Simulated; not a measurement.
# GaN (Fm-3m): from the cell to its phonons, part 2 of 2

Wanted: phonon frequencies of GaN (Fm-3m) and what follows from them.

DFT LDA, scalar-relativistic, plane waves, norm-conserving pseudopotentials.

So far. Step 4 (Relaxing to small forces for the phonons): The forces vanish by symmetry and the pressure is 0.000 GPa, within the tolerances set. The cell now holds 9.12 Å³/atom. Step 5 (Zone-centre response): Before it was imposed, the acoustic sum rule was missed by 7.9e-4 eV/Å² and the charge sum rule by 6.0e-4 e. Small misses are needed for a sound result but don't prove that mesh and cutoff are converged. The lowest optical mode is real, 249 cm⁻¹. The relaxed cell has a = 4.179 Å (conventional setting).

**6. The dispersion**

Stability and thermal properties need the whole zone. Linear response on a 4×4×4 q mesh gives force constants as far as a supercell of that size would, and the tensors from the zone-centre run are typed in so that the long-range dipole term is interpolated apart.

The input, input.yaml:

```yaml
crystal:
  lattice:
    - [0.0, 2.0896594953, 2.0896594953]
    - [2.0896594953, 0.0, 2.0896594953]
    - [2.0896594953, 2.0896594953, 0.0]
  atoms:
    - { symbol: Ga, position: [0.0, 0.0, 0.0] }
    - { symbol: "N", position: [0.5, 0.5, 0.5] }
kpoints:
  mp_grid: { grid: [12, 12, 12] }
hamiltonian:
  xc: lda
  pseudopotentials: { kind: nc }
scf:
  occupations: { method: fixed }
output:
  eigenvalues: true
phonons:
  method: dfpt
  qmesh: [4, 4, 4]
  temperatures: { t_max: 1000, t_step: 50 }
  qpath:
    path:
      - [[0.0, 0.0, 0.0], [0.5, 0.0, 0.5], [0.625, 0.25, 0.625]]
      - [[0.375, 0.375, 0.75], [0.0, 0.0, 0.0], [0.5, 0.5, 0.5], [0.5, 0.25, 0.75], [0.5, 0.0, 0.5]]
    npoints: 10
  non_analytic_term:
    high_frequency_dielectric_tensor: [[8.0117, 0.0, 0.0], [0.0, 8.0117, 0.0], [0.0, 0.0, 8.0117]]
    born_effective_charges:
      - { species: Ga, tensor: [[3.593, 0.0, 0.0], [0.0, 3.593, 0.0], [0.0, 0.0, 3.593]] }
      - { species: "N", tensor: [[-3.593, 0.0, 0.0], [0.0, -3.593, 0.0], [0.0, 0.0, -3.593]] }
    source: "zone-centre run at this cell"
```

Command:

```
dft run input.yaml --threads 4 --pin off --max-ram 10240MiB --backend cpu --events-out ev --progress --plain --runs-dir out
```

Log:

```text
[...]
Crystal: 2 atoms, lattice volume = 18.250 Å³
Basis set: ecut = 1142.878222 eV, 1639 PW (Γ), exchange–correlation on 72×72×72 points (8 copies of the dense FFT grid, shifted against one another)
Bands: 13, of which v1, the nominal top of the filled ones, is band 9 counted from 1 (8 counted from 0)
Symmetry: 48 space group operations
k-points: 72 of 1728
[...]
SCF iter   1: F=—  HF=-2360.818967 eV  |F-HF|=—  |Δ(HF+E_count)|=         —  Δρ=9.24e-2  dr2=1.51e0  ethr=3.10e-3  ⟨swp⟩=4.7  Hψ=4535  notcnv=0  defer=124
[...]
SCF iter   9: F=-2360.380376 eV  HF=-2360.380376 eV  |F-HF|=0.00e0  |Δ(HF+E_count)|=  1.82e-11  Δρ=1.90e-8  dr2=2.52e-14  ethr=1.00e-12  ⟨swp⟩=7.1  Hψ=5006  notcnv=0
SCF 1 converged in 9 iterations: F = -2360.380376 eV  dr2 = 2.52e-14
[...]
DFPT response loops at q = (0, 0, 0) (fractional): preconditioner auto → none (the input reference at scf.mixing.eps_inf says where Resta's filter doesn't serve); β = 0.50; Broyden in place of MSR1
[...]
SCF converged after 9 iterations
Free energy (F): -2360.380376 eV
[...]
Internal energy: -2360.380376 eV  (E = F + TS)
E sigma→0 (E₀):  -2360.380376 eV
Fermi energy:    14.635405 eV
[...]
--- Band table (eV; the first three rows and the last of 72) ---
  k-point 0: bands = [... 5 lower, 0.5087, 14.0743, 14.0743, 14.0743, 17.3227, 29.4463, 29.4463, 29.4463]
  k-point 1: bands = [... 5 lower, 0.4979, 13.2371, 14.0918, 14.0918, 17.9925, 27.4512, 28.9110, 28.9110]
  k-point 2: bands = [... 5 lower, 0.4937, 11.5981, 14.1448, 14.1448, 19.0773, 25.5261, 27.4944, 27.4944]
  k-point 71: bands = [... 5 lower, 3.5529, 9.0531, 9.0531, 9.8254, 19.8583, 24.6944, 25.0836, 25.0836]
--- Phonons (Γ-DFPT): 2 representative perturbations + reference (Σ response iterations 6) ---
  ASR residual: 1.831e-5 → 0.000e0 eV/Å²; symmetrization residual: 2.894e-7 eV/Å²
  ASR residual per site (eV/Å²): 1.83e-5 1.67e-5
  Γ frequencies (cm⁻¹): 0.00 0.00 0.00 249.44 249.44 249.44
--- Phonons (arbitrary-q DFPT): 8 irreducible q on the 4×4×4 mesh ---
  q = [0.0000, 0.0000, 0.0000] (star 1, of the zone-centre solve; hermiticity 2.17e-7, symmetrization 2.70e-14): -0.00 0.00 0.00 249.44 249.44 249.44
  q = [0.0000, 0.0000, 0.2500] (star 8, 2 solved perturbations on 936 of 1728 k-point pairs; hermiticity 4.82e-8, symmetrization 2.57e-12, the responses' own estimated error 2.1e-5 eV/Å²): 117.78 117.78 254.33 254.33 265.92 660.42
[...]
q = [0.0000, 0.2500, 0.2500] (star 6, 4 solved perturbations in 1608 linear systems a pass and spin channel, the states on 510 of 1728 k-point pairs; hermiticity 1.73e-7, symmetrization 7.62e-13, the responses' own estimated error 2.4e-5 eV/Å²): 136.65 136.65 227.48 370.20 370.20 624.21
[...]
sum rule: each row above includes the acoustic sum rule's correction from the zone centre's row sums; it moved no ω² by more than (0.57 cm⁻¹)²
  mesh force constants: q→R imaginary residual 1.40e-18; ASR residual 1.831e-5 → 0.000e0 eV/Å²; symmetrization residual 5.329e-15 eV/Å²
  interpolated dispersion: 63 rows × 6 modes
  density of states and harmonic sums: on the 28×28×28 q-mesh, interpolated from the force constants of a 4×4×4 supercell (with the dipole–dipole term of supplied tensors)
  largest difference from the sums on the solved wave vectors: F 4.79e-3 eV, S 8.90e-6 and C_V 3.94e-6 eV/K
  zero-point energy: 0.121689 eV/cell   skipped modes (ω ≤ 0): 3   left out of the sums: 2.28e-5 of the cell's modes: C_V's classical limit lies that fraction below 3 k_B per atom; for a crystal, a wire or a layer, F and S can be off by more, and a phonons.interpolated_qmesh denser along its periods is the remedy for the sampling
```

It took 3.6 min on 4 threads of Arm Neoverse V1, shared host; peak memory 3.6 GiB.

This step gave:

- sum-rule residual before enforcement: 1.83e-5 eV/Å²
- lowest frequency on the path: 0 cm⁻¹
- highest frequency on the path or at a solved wavevector: 661.1 cm⁻¹
- mean frequency: 327.2 cm⁻¹
- Debye temperature (second moment): 682 K
- logarithmic mean frequency: 287 cm⁻¹
- lowest mode on the q mesh (acoustic modes at Γ apart): 117.8 cm⁻¹
- zero-point energy per atom: 60.84 meV
- heat capacity at 300 K: 19.97 J/(mol atoms K)
- vibrational entropy at 300 K: 19.80 J/(mol atoms K)

Frequencies (cm⁻¹) solved at each irreducible wavevector; negative means imaginary. Frequencies by wavevector, by row:

```
q in reciprocal lattice units  star  mode 1  mode 2  mode 3  mode 4  mode 5  mode 6
                        0 0 0     1       0       0       0   249.4   249.4   249.4
                     0 0 0.25     8   117.8   117.8   254.3   254.3   265.9   660.4
                     0 0 -0.5     4     155     155   188.5   188.5   377.8   649.6
                  0 0.25 0.25     6   136.7   136.7   227.5   370.2   370.2   624.2
                  0 0.25 -0.5    24   161.9   194.1   279.1   354.7   462.1   611.9
                 0 0.25 -0.25    12   148.1   190.3   230.3   291.5   482.5   624.3
                  0 -0.5 -0.5     3   166.8   166.8   258.3     427     427   586.6
              0.25 -0.5 -0.25     6   212.2   222.7   222.7   490.4   534.5   534.5
```

Interpolated from a 4×4×4 q mesh, with the LO-TO term (at Γ the limit along the path; where Γ stands inside the path, tables give the limit on arrival). Phonon branches along the path, in cm⁻¹:

| point | branch 1 | branch 2 | branch 3 | branch 4 | branch 5 | branch 6 |
| --- | --- | --- | --- | --- | --- | --- |
| Γ | 0 | 0 | 0 | 249 | 249 | 659 |
| X | 167 | 167 | 258 | 427 | 427 | 587 |
| U | 172 | 238 | 239 | 368 | 554 | 569 |
| jump to K | 172 | 238 | 239 | 368 | 554 | 569 |
| Γ | 0 | 0 | 0 | 249 | 249 | 659 |
| L | 155 | 155 | 188 | 188 | 378 | 650 |
| W | 212 | 223 | 223 | 490 | 534 | 534 |
| X | 167 | 167 | 258 | 427 | 427 | 587 |

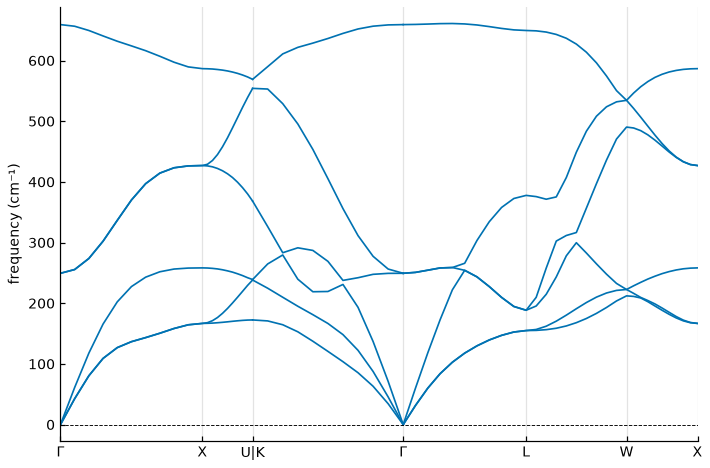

Phonon branches along the path.

The phonon density of states has structure finer than the step of the table below, so its rows give means over 50 cm⁻¹, whole bins alone (the curve runs from 5 to 665 cm⁻¹). Peaks (cm⁻¹: height): 165.0: 0.0340, 255.0: 0.0268, 645.0: 0.0157.

Tetrahedra on a 28×28×28 mesh, mean over bins of 10 cm-1. Interpolated from a 4×4×4 q mesh. Table of phonon density of states by wavenumber; means over each step:

```csv
wavenumber (cm⁻¹),phonon density of states (1/cm⁻¹/cell)
50,4.2e-4
100,0.00342
150,0.0226
200,0.0162
250,0.0170
300,0.0123
350,0.00733
400,0.00818
450,0.00653
500,0.00466
550,0.00240
600,0.00975
```

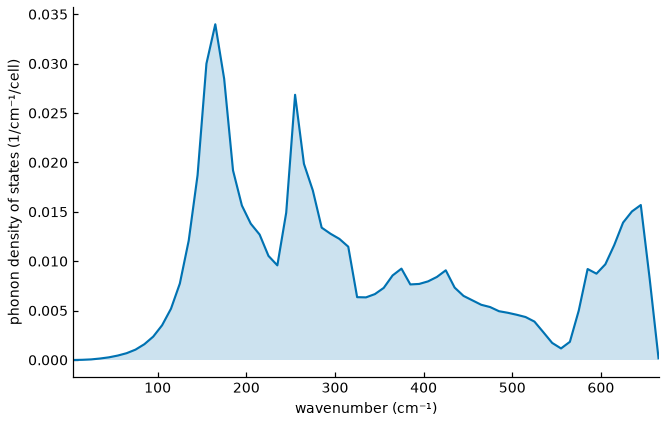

Phonon density of states, plotted against wavenumber.

The partial phonon density of states has structure finer than the step of the table below, so its rows give means over 25 cm⁻¹, whole bins alone (the curve runs from -10 to 691 cm⁻¹). Peaks (cm⁻¹: height): Ga 166.3: 0.0331, 254.5: 0.0180; N 258.9: 0.00862, 316.2: 0.00734, 422.0: 0.00898, 638.1: 0.0144.

Phonopy on the run's constants, 21x21x21 mesh, Gaussian sigma 5.0 cm-1. Interpolated from a 4×4×4 q mesh. Partial phonon density of states against wavenumber; means over each step; values in 1/cm⁻¹/cell:

| wavenumber (cm⁻¹) | Ga | N |
| --- | --- | --- |
| 25 | 7.2e-5 | 1.2e-5 |
| 50 | 3.6e-4 | 6.0e-5 |
| 75 | 9.8e-4 | 1.2e-4 |
| 100 | 0.00287 | 2.3e-4 |
| 125 | 0.00803 | 3.5e-4 |
| 150 | 0.0235 | 3.8e-4 |
| 175 | 0.0270 | 2.5e-4 |
| 200 | 0.0136 | 0.00153 |
| 225 | 0.00655 | 0.00479 |
| 250 | 0.0127 | 0.00648 |
| 275 | 0.0107 | 0.00614 |
| 300 | 0.00687 | 0.00564 |
| 325 | 0.00196 | 0.00601 |
| 350 | 0.00122 | 0.00598 |
| 375 | 0.00172 | 0.00663 |
| 400 | 3.5e-4 | 0.00749 |
| 425 | 1.6e-4 | 0.00802 |
| 450 | 1.0e-4 | 0.00624 |
| 475 | 5.2e-5 | 0.00535 |
| 500 | 2.3e-5 | 0.00467 |
| 525 | 7.4e-6 | 0.00360 |
| 550 | 0 | 0.00182 |
| 575 | 7.6e-6 | 0.00529 |
| 600 | 7.6e-5 | 0.00936 |
| 625 | 4.0e-4 | 0.0131 |
| 650 | 6.9e-4 | 0.0101 |
| 675 | 4.6e-5 | 3.5e-4 |

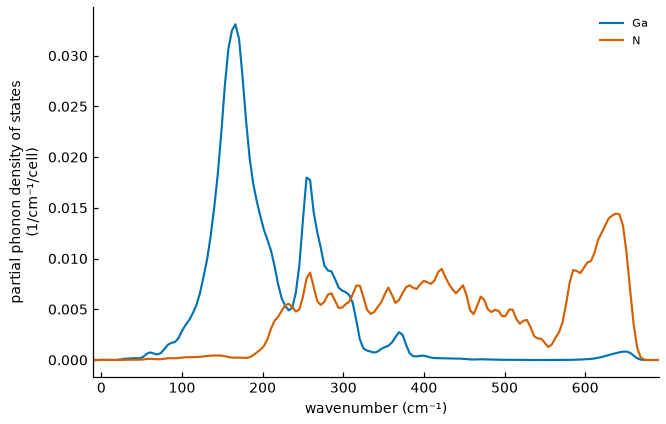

Partial phonon density of states, plotted against wavenumber.

Second derivatives of the energy by pair, one row for each kind of neighbour of each atom listed. Each entry sums the pair over the periodic images of the supercell that the q mesh stands for, and in a polar crystal it holds the long-range dipole part too. Force constants by pair, by row:

```csv
atom,neighbour,distance (Å),third of the trace (eV/Å²),along the pair's line (eV/Å²)
Ga1,itself,0,12.37,–
Ga1,N,2.09,-1.07,-0.8196
Ga1,Ga,2.955,-0.2283,-3.133
Ga1,N,3.619,-0.0369,0.7654
Ga1,Ga,4.179,-0.5912,-1.547
Ga1,N,4.673,0.0884,0.6096
Ga1,Ga,5.119,-0.0489,-0.3937
Ga1,Ga,5.91,0.062,-0.4794
Ga1,N,6.269,0.0623,0.2393
N2,itself,0,11.29,–
N2,Ga,2.09,-1.07,-0.8196
N2,N,2.955,-0.4417,-2.807
N2,Ga,3.619,-0.0369,0.7654
N2,N,4.179,0.1423,-0.1967
N2,Ga,4.673,0.0884,0.6096
N2,N,5.119,-0.054,-0.2981
N2,N,5.91,-0.355,-1.088
N2,Ga,6.269,0.0623,0.2393
```

Harmonic thermodynamic functions per atom, from the density of states. Interpolated from a 4×4×4 q mesh. Thermodynamic functions, by row:

| T (K) | F_vib (meV/atom) | S (J/mol-atom/K) | C_V (J/mol-atom/K) |
| --- | --- | --- | --- |
| 0 | 60.84 | 0 | 0 |
| 50 | 60.78 | 0.619 | 2.097 |
| 100 | 59.67 | 3.966 | 8.197 |
| 200 | 51.15 | 12.43 | 16.18 |
| 300 | 34.33 | 19.8 | 19.97 |
| 400 | 10.58 | 25.83 | 21.84 |
| 500 | -18.86 | 30.82 | 22.85 |
| 600 | -53.05 | 35.05 | 23.44 |
| 700 | -91.3 | 38.69 | 23.82 |
| 800 | -133.1 | 41.89 | 24.07 |
| 900 | -178 | 44.73 | 24.25 |
| 1000 | -225.7 | 47.3 | 24.38 |

Harmonic mean-square displacement, third of the trace. Interpolated from a 4×4×4 q mesh. Mean square displacements, by row:

```
T (K)  Ga1 U_eq (Å²)  N2 U_eq (Å²)
    0        0.00131       0.00306
  100        0.00163       0.00321
  300        0.00355       0.00482
  600        0.00682       0.00832
```

Symmetry leaves 8 wavevectors to solve. The lowest mode among them, the acoustic zeros apart, lies at q = (0, 0, 0.25) and is real, 118 cm⁻¹.

**7. Isotope substitution, element Ga, natural mass 69.723 amu**

An isotope changes the mass and not the force constants, so no new electronic calculation is needed; the shifts show which modes move this element.

The same force constants with the mass of Ga changed from 69.723 to 70.925 u (phonopy, no LO-TO term). Both lists are sorted by frequency; levels can cross, so a row need not hold one and the same mode. Modes under 3 cm⁻¹ are left out. Isotope shifts, by row:

```csv
q,rank,natural mass (cm⁻¹),changed mass (cm⁻¹)
0 0 0,4,249.4,249.1
0 0 0,5,249.4,249.1
0 0 0,6,249.4,249.1
0 0 0.25,1,117.8,116.8
0 0 0.25,2,117.8,116.8
0 0 0.25,3,254.3,254.2
0 0 0.25,4,254.3,254.2
0 0 0.25,5,265.9,263.9
0 0 0.25,6,660.4,659.8
0 0 -0.5,1,155,153.7
0 0 -0.5,2,155,153.7
0 0 -0.5,3,188.5,188.5
0 0 -0.5,4,188.5,188.5
0 0 -0.5,5,377.8,374.6
0 0 -0.5,6,649.6,649.6
0 0.25 0.25,1,136.7,135.5
0 0.25 0.25,2,136.7,135.5
0 0.25 0.25,3,227.5,225.7
0 0.25 0.25,4,370.2,370.1
0 0.25 0.25,5,370.2,370.1
0 0.25 0.25,6,624.2,623.9
```

A mode of this element alone would shift by -0.85 %. The highest zone-centre frequency without the field goes from 249.4 to 249.1 cm⁻¹ (-0.1 %). The product of the frequency ratios over all optical modes at Γ is 0.996; the product rule, (m/m′)^(3k/2) (M′/M)^(3/2) with k = 1 such atoms and M the mass of the cell, gives 0.996.

**8. Another isotope, element N, natural mass 14.007 amu**

The same for N, from 14.01 to 15.00 u.

A mode of this element alone would shift by -3.37 %. The highest zone-centre frequency without the field goes from 249.4 to 242.5 cm⁻¹ (-2.8 %). The product of the frequency ratios over all optical modes at Γ is 0.918; the product rule, (m/m′)^(3k/2) (M′/M)^(3/2) with k = 1 such atoms and M the mass of the cell, gives 0.918.

**9. What came out**

| Property | Result |
| --- | --- |
| space group after relaxation (within 0.01 Å) | Fm-3m |
| volume per atom | 9.12 Å³ |
| gap on the k-mesh | 0.616 eV |
| highest optical mode at the zone centre (no LO-TO term) | 249 cm⁻¹ |
| top of the zone-centre spectrum with the field | 659 cm⁻¹ |
| lowest optical zone-centre mode | 249 cm⁻¹ |
| mean high-frequency dielectric constant | 8.01 |
| mean static dielectric constant | 56.0 |
| largest Born charge (third of the trace) | 3.59 e |
| lowest mode on the q mesh (acoustic modes at Γ apart) | 118 cm⁻¹ |
| highest frequency on the path or at a solved wavevector | 661 cm⁻¹ |
| zero-point energy per atom | 60.8 meV |
| heat capacity at 300 K | 20.0 J/(mol atoms K) |
| vibrational entropy at 300 K | 19.8 J/(mol atoms K) |
| Debye temperature (second moment) | 682 K |
| imaginary modes on the 4×4×4 q mesh | none |

**Reading.** The structure is a minimum as far as tested: no mode is imaginary at the 8 irreducible wavevectors of the 4×4×4 mesh, and the softest away from the acoustic zeros lies at 118 cm⁻¹. Without the field, the optical modes at Γ form one degenerate level at 249 cm⁻¹. The highest mode in this list at Γ, 249.4 cm⁻¹, is mostly motion of N (83 % of the kinetic energy). With the macroscopic field of the longitudinal modes the top of the zone-centre spectrum lies at 659 cm⁻¹, against 249 cm⁻¹ without it. Lattice motion raises the mean dielectric constant from 8.012 to 55.97. The strongest infrared line is at 249 cm⁻¹. No mode is Raman active to first order. These are harmonic frequencies at zero temperature: anharmonic shifts, linewidths and thermal expansion are left out.

[Logs are printed without paths, hosts, clocks, repeated set-up lines and the standing remarks that a program may print on its own settings, such as how far it seeks lower states.]

[Hosts, paths, dates, database ids (printed as entryN), source tags and the programs' standing remarks are cut or masked in the printed files.]
